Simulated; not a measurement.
# InPd: single-point calculation

The run: single-point calculation of InPd (Pm-3m, 2 atoms in the cell). Method and program: DFT, PBEsol, plane waves, PAW, no spin polarisation.

The structure derives from a Materials Project entry. Figures and captions count atoms from 1; the log counts them from 0 in places.

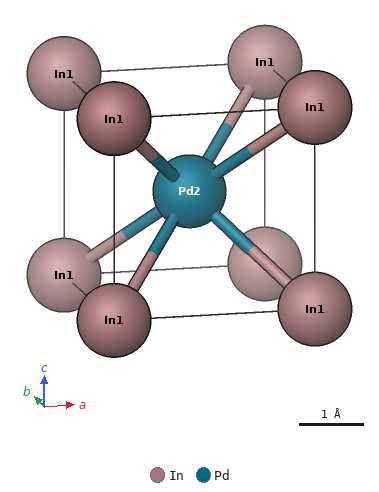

*The structure (ball-and-stick view of the cell of the calculation, seen slightly off an axis; atoms are numbered from 1 in the order of the input).*

### Input
```yaml
crystal:
  lattice:
    - [3.24871087715, 0.0, 0.0]
    - [0.0, 3.24871087715, 0.0]
    - [0.0, 0.0, 3.24871087715]
  atoms:
    - { symbol: In, position: [0.0, 0.0, 0.0] }
    - { symbol: Pd, position: [0.5, 0.5, 0.5] }
kpoints:
  mp_grid: { grid: [10, 10, 10] }
scf:
  occupations: { method: fermi_dirac, width: 0.1 }
hamiltonian:
  xc: pbesol
  pseudopotentials: { kind: paw }
output:
  forces: true
  stress: true
  eigenvalues: true
  eigenstates:
    nscf_kmesh: { grid: [16, 16, 16] }
    de_dk: true
    e_range: [-14, 14]
  optics:
    e_range: [0, 20]
    de: 0.2
    sigma: 0.1
    bands: { spectra_wanted_up_to: 20 }
    nscf_kmesh: { grid: [16, 16, 16] }
    drude_damping: 0.1
checkpoint:
  write: ck
  write_wavefunctions: false
basis:
  ecutrho_ratio: 4
```

Command:
```bash
dft run input.yaml --threads 1 --pin off --max-ram 3072MiB --backend cpu --events-out ev --progress --plain --runs-dir out
```

### What the program printed
```
Engine: dft, aarch64-unknown-linux-gnu
Pseudopotentials: kind: paw
Pseudopotential: In, paw, valence charge 13, recommended cutoff 420 eV (normal), In.paw
Pseudopotential: Pd, paw, valence charge 18, recommended cutoff 420 eV (normal), Pd.paw
Functional definition: PBEsol
  exchange = pbesol_x
  correlation = pbesol_c
Crystal: 2 atoms, lattice volume = 34.287 Å³
Basis set: ecut = 420 eV, 691 PW (Γ), exchange–correlation on 48×48×48 points (8 copies of the dense FFT grid, shifted against one another)
Bands: 20, of which v1, the nominal top of the filled ones, is band 16 counted from 1 (15 counted from 0)
Symmetry: 48 space group operations
Space group: Pm-3m (ITA 221), of the structure as read, at distance tolerance 3.2e-5 Å
k-points: 56 of 1000
Non-local potential: In, projectors of the file, l = 0: 2, l = 1: 2, l = 2: 2, l = 3: 2
Non-local potential: Pd, projectors of the file, l = 0: 2, l = 1: 2, l = 2: 2, l = 3: 1
PAW form: soft (Blöchl's): semilocal exchange-correlation on the pseudo side does not see the compensation charge
PAW frozen core: In, regenerated for the run's functional, and the local potential with it (the file was generated under x = pbe(κ = 0.804, μ = 0.2195149727645171), c = pbe(β = 0.06672455060314922))
PAW frozen core: Pd, regenerated for the run's functional, and the local potential with it (the file was generated under x = pbe(κ = 0.804, μ = 0.2195149727645171), c = pbe(β = 0.06672455060314922))
PAW one-centre angular grid: In, 590 points (default); XC on 64 Gauss nodes
PAW one-centre angular grid: Pd, 590 points (default); XC on 64 Gauss nodes
Initial density: superposition of atomic densities (neutral atoms: chi_scale 0, normalization atom), corrected by the library's trained network
Initial wavefunctions: pseudopotential atomic-orbital guess
Functional: x = pbesol(κ = 0.804, μ = 0.12345679012345678), c = pbesol(β = 0.046)
SCF iter   1: F=—  HF=-12433.136343 eV  |F-HF|=—  |Δ(HF+E_count)|=         —  Δρ=8.41e-3  dr2=2.54e-2  ethr=1.77e-3  ⟨swp⟩=5.7  Hψ=5053  notcnv=0
preconditioner: auto → none  [metal: Δε(μ)=0.146 eV  Ē_g=14.560 eV  σ=0.100 eV  W_gap=0.33  n_scr=6 (ndim 8)  ℏωp=30.4 eV  f_vac=0.000  D(μ)=0.76/eV (n_scr^D=6)  sad-step TF]
SCF iter   2: F=—  HF=-12433.132198 eV  |F-HF|=—  |Δ(HF+E_count)|=   4.14e-3  Δρ=4.08e-3  dr2=6.99e-3  ethr=8.19e-5  ⟨swp⟩=1.5  Hψ=1652  notcnv=0
SCF iter   3: F=—  HF=-12433.130677 eV  |F-HF|=—  |Δ(HF+E_count)|=   1.52e-3  Δρ=4.93e-4  dr2=7.15e-5  ethr=2.26e-5  ⟨swp⟩=2.0  Hψ=1330  notcnv=0  defer=3
SCF iter   4: F=—  HF=-12433.130659 eV  |F-HF|=—  |Δ(HF+E_count)|=   1.81e-5  Δρ=1.44e-4  dr2=7.09e-6  ethr=2.30e-7  ⟨swp⟩=2.0  Hψ=1619  notcnv=0  defer=3
SCF iter   5: F=—  HF=-12433.130655 eV  |F-HF|=—  |Δ(HF+E_count)|=   3.95e-6  Δρ=2.61e-5  dr2=1.18e-7  ethr=2.29e-8  ⟨swp⟩=2.0  Hψ=1738  notcnv=0  defer=3
SCF iter   6: F=—  HF=-12433.130657 eV  |F-HF|=—  |Δ(HF+E_count)|=   1.78e-6  Δρ=2.12e-6  dr2=8.70e-10  ethr=3.80e-10  ⟨swp⟩=2.3  Hψ=1612  notcnv=0  defer=3
SCF iter   7: F=-12433.130657 eV  HF=-12433.130657 eV  |F-HF|=1.82e-12  |Δ(HF+E_count)|=  5.09e-11  Δρ=1.70e-7  dr2=3.62e-12  ethr=1.00e-12  ⟨swp⟩=4.4  Hψ=5588  notcnv=0
SCF 1 converged in 7 iterations: F = -12433.130657 eV  dr2 = 3.62e-12
  greatest PAW one-centre occupation: 0.999 electrons in one spin orbital (limit 2), on the Pd atom at site 1 (counted from 0), in its partial waves of l = 0
```

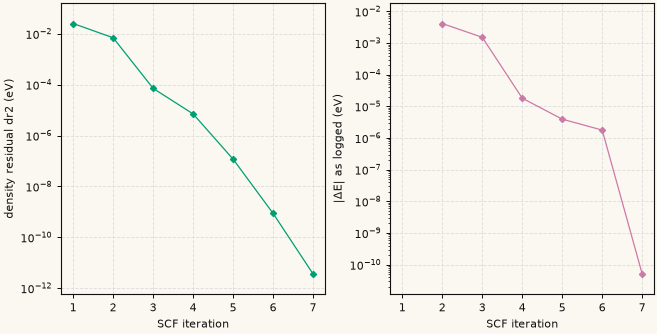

*Convergence of the self-consistent field: density residual dr2 and size of the energy change against the SCF iteration.*

The residual falls at every step.

```
NSCF: frozen V_eff on 165 k-points
Optics k sum: 0 of 165 k-points
Optics k sum: 9 of 165 k-points
Optics k sum: 17 of 165 k-points
Optics k sum: 25 of 165 k-points
Optics k sum: 33 of 165 k-points
Optics k sum: 42 of 165 k-points
Optics k sum: 50 of 165 k-points
Optics k sum: 58 of 165 k-points
Optics k sum: 66 of 165 k-points
Optics k sum: 75 of 165 k-points
Optics k sum: 83 of 165 k-points
Optics k sum: 91 of 165 k-points
Optics k sum: 99 of 165 k-points
Optics k sum: 108 of 165 k-points
Optics k sum: 116 of 165 k-points
Optics k sum: 124 of 165 k-points
Optics k sum: 132 of 165 k-points
Optics k sum: 141 of 165 k-points
Optics k sum: 149 of 165 k-points
Optics k sum: 157 of 165 k-points
Optics k sum: 165 of 165 k-points
Optics k sum: 0 of 165 k-points
Optics k sum: 9 of 165 k-points
Optics k sum: 17 of 165 k-points
Optics k sum: 25 of 165 k-points
Optics k sum: 33 of 165 k-points
Optics k sum: 42 of 165 k-points
Optics k sum: 50 of 165 k-points
Optics k sum: 58 of 165 k-points
Optics k sum: 66 of 165 k-points
Optics k sum: 75 of 165 k-points
Optics k sum: 83 of 165 k-points
Optics k sum: 91 of 165 k-points
Optics k sum: 99 of 165 k-points
Optics k sum: 108 of 165 k-points
Optics k sum: 116 of 165 k-points
Optics k sum: 124 of 165 k-points
Optics k sum: 132 of 165 k-points
Optics k sum: 141 of 165 k-points
Optics k sum: 149 of 165 k-points
Optics k sum: 157 of 165 k-points
Optics k sum: 165 of 165 k-points
Optics k sum: 0 of 165 k-points
Optics k sum: 9 of 165 k-points
Optics k sum: 17 of 165 k-points
Optics k sum: 25 of 165 k-points
Optics k sum: 33 of 165 k-points
Optics k sum: 42 of 165 k-points
Optics k sum: 50 of 165 k-points
Optics k sum: 58 of 165 k-points
Optics k sum: 66 of 165 k-points
Optics k sum: 75 of 165 k-points
Optics k sum: 83 of 165 k-points
Optics k sum: 91 of 165 k-points
Optics k sum: 99 of 165 k-points
Optics k sum: 108 of 165 k-points
Optics k sum: 116 of 165 k-points
Optics k sum: 124 of 165 k-points
Optics k sum: 132 of 165 k-points
Optics k sum: 141 of 165 k-points
Optics k sum: 149 of 165 k-points
Optics k sum: 157 of 165 k-points
Optics k sum: 165 of 165 k-points
NSCF: frozen V_eff on 165 k-points
output.optics: what the bands over the 39 summed would add to eps1, eps2 and the energy-loss function is held between a lower and an upper bound (6 Lanczos steps). eps1, eps2 and their loss function (loss_summed_bands) are given on every row as the summed bands alone make them. Along an axis, on a row where the two bounds hold the loss function to about 1 % of the greater of itself and 0.5 % of |1/eps|, its cell (loss_completed) is given, with the completed eps1 and eps2 that it is formed of (a cell that is left empty reads nan in the table and null in the record). The two bounds hold it so along every axis on all 100 rows up to 20.000 eV. The run works to bound the rows up to 20.000 eV and no higher ones: a peak of the loss function over that energy may be left empty with no warning. To have the run work for it, set output.optics.bands.spectra_wanted_up_to to a higher energy. perfect_screening_sum, loss_f_sum_n_eff and, beside carriers, perfect_screening_limit are those of loss_summed_bands: over the bounded function the two sums would run over rows that are not all bounded, and lack what the bands left out lay past the top of the energy grid. Bounded is said of the bands left out alone, which are those that the basis at basis.ecutwfc holds: it says nothing of that cutoff, of the k-point mesh, of what the sum inside its cells errs by (eps2_relative_error), of the factors of all_electron_strengths, nor of how far the SCF is converged. The bands left out are taken at the k-points, and what their mean over the points' cells stands off that by is in neither bound: the run's estimate of it, which the test of a row counts in, is 0.03 % of |eps| at the most among the values given; where the mean stood off by over 0.5 % the points' spread read 0.1 to 3 times that
SCF converged after 7 iterations
Free energy (F): -12433.130657 eV
Harris-Foulkes:  -12433.130657 eV  (|F-HF|=1.82e-12)
Internal energy: -12433.106845 eV  (E = F + TS)
E sigma→0 (E₀):  -12433.118751 eV
Entropy (-TS):   -0.023812 eV (-11.906 meV/atom)
Fermi energy:    17.134823 eV
--- Per-component energies (eV) ---
  E_band       = -136.190964
  E_kinetic    = 760.890351
  E_local      = -2858.860257  (includes V_loc(G=0)·N_el)
  E_nonlocal   = 588.560073
  E_hartree    = 1160.954838
  E_xc         = -382.238085
  E_vxc        = -312.639130  (∫ρ·V_xc dr)
  E_paw        = -7771.189764  (= ΣΔE_a)
  E_vpaw       = -636.051883  (= ΣTr[D̂ρ^β])
  E_aug_tail   = 0.000227  (compensation charges beyond the density's cutoff)
  E_ewald      = -3931.762654
  E_core_change = 0.538427  (= ΣΔE_core)
  E_smearing   = -0.023812  (= −TS)
  E_closure    = -0.000000  (closes the sum)
  Σ components = -12433.130657   (vs F -12433.130657, Δ=0.00e0)
--- Forces (eV/Å), atoms counted from 1 ---
  atom   1  In     0.00000000     0.00000000     0.00000000
  atom   2  Pd     0.00000000     0.00000000    -0.00000000
  max |Σ_I F_I| component: 3.58e-29 eV/Å
--- Stress (GPa, compression-positive) ---
        0.004926       0.000000       0.000000
        0.000000       0.004926       0.000000
        0.000000       0.000000       0.004926
  P = ⅓ Tr σ = 0.0049 GPa (0.049 kbar)
--- Band table (eV; the first three rows and the last of 56) ---
  k-point 0: bands = ["-67.4880", "-33.2530", "-33.2530", "-33.2530", "2.1139", "2.1139", "2.5538", "2.5538", "2.5538", "6.7531", "13.1134", "13.1134", "14.7137", "14.7137", "14.7137", "21.2472", "21.2472", "21.2472", "26.6637", "27.7718"]
  k-point 1: bands = ["-67.4879", "-33.2563", "-33.2527", "-33.2527", "2.1201", "2.1500", "2.5429", "2.5429", "2.5573", "6.9153", "13.1137", "13.1398", "14.5896", "14.5896", "14.7057", "20.2012", "21.5744", "21.5744", "27.0274", "27.7056"]
  k-point 2: bands = ["-67.4874", "-33.2652", "-33.2521", "-33.2521", "2.1363", "2.2442", "2.5145", "2.5145", "2.5662", "7.4000", "13.1144", "13.1450", "14.2978", "14.2978", "14.6848", "18.3442", "22.4739", "22.4739", "27.1485", "27.5224"]
  k-point 55: bands = ["-67.4830", "-33.2819", "-33.2819", "-33.2819", "2.2615", "2.2615", "2.2615", "2.7848", "2.7848", "12.0178", "12.0178", "12.0178", "15.3528", "15.3528", "17.0051", "20.8266", "20.8266", "20.8266", "21.5153", "21.5153"]
--- Fermi surface from the table of eigenstates, both spin states counted (twice the sheets' area in a run without spin) ---
  How far the three rows differ hints at the mesh's error and does not bound it.
  reading                E - E_F (eV)   area (Å⁻²)  resistivity times mean free path along x, y, z (Ω·m²), under one mean free path over the surface
  by tetrahedra               -0.0511       34.573  8.8425e-16  8.8425e-16  8.8425e-16
  by the states' slopes       -0.0557       32.307  9.4627e-16  9.4627e-16  9.4627e-16
  on every second point       -0.0564       33.796  9.0460e-16  9.0460e-16  9.0460e-16
```

### Summary

- outcome: converged
- space group (tolerance 0.01 Å): Pm-3m (221)
- electrons treated: 31
- free energy: −12433.1307 eV
- Fermi energy: 17.135 eV
- pressure: 0.00 GPa
- largest force (length of the vector): under 0.001 eV/Å
- hardware: 1 thread of Arm Neoverse V2, 112 GiB of memory available, shared host
- wall time: 90 s
- peak memory: 0.98 GiB

Settings chosen away from the usual ones: basis.ecutrho_ratio = 4. The program warns: the optical spectrum is taken on partly filled bands.
